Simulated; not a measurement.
# Valence spectra of SiC from ultraviolet to X-rays

Moissanite 3C (SiC) in the cubic space group F4̄3m, with a = 4.358 Å. Computed with PBE (a plane-wave cutoff of 420 eV and 16 × 16 × 16 k-points); the density of states was taken on 22 × 22 × 22 k-points. Each shell's density of states is weighted with its atomic cross section and broadened (Gaussian of 0.3 eV, Lorentzian of 0.05 eV).

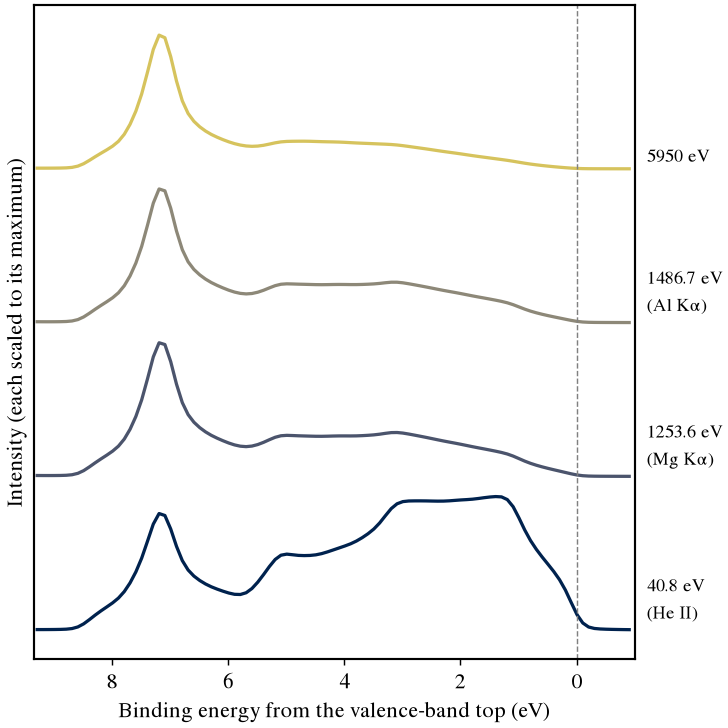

Shares of the plotted intensity:

| photon energy | C 2p (%) | Si 3s (%) | Si 3p (%) | C 2s (%) |
| --- | --- | --- | --- | --- |
| 40.8 eV (He II) | 87 | 3 | 6 | 4 |
| 1253.6 eV (Mg Kα) | 8 | 49 | 27 | 16 |
| 1486.7 eV (Al Kα) | 7 | 52 | 25 | 16 |
| 5950 eV | 1 | 76 | 10 | 12 |

The strongest peak in the plot lies at 1.4 eV for 40.8 eV photons and at 7.2 eV for 1253.6 eV photons. Si 3s gives 3 % of the plotted intensity at 40.8 eV and 76 % at 5950 eV. Another strong line lies outside the plot: a mix of C 2s and Si 3s at 11.7 eV.

Measured spectra hold satellites and a background too, and their peaks are shifted by self-energy effects.

Measured cost: 1.6 s on 8 threads of Arm Neoverse V2, shared host (SCF and DOS, PBE, SiC, 2 atoms, k-mesh 16×16×16, cutoff 420 eV, dense mesh 22×22×22).
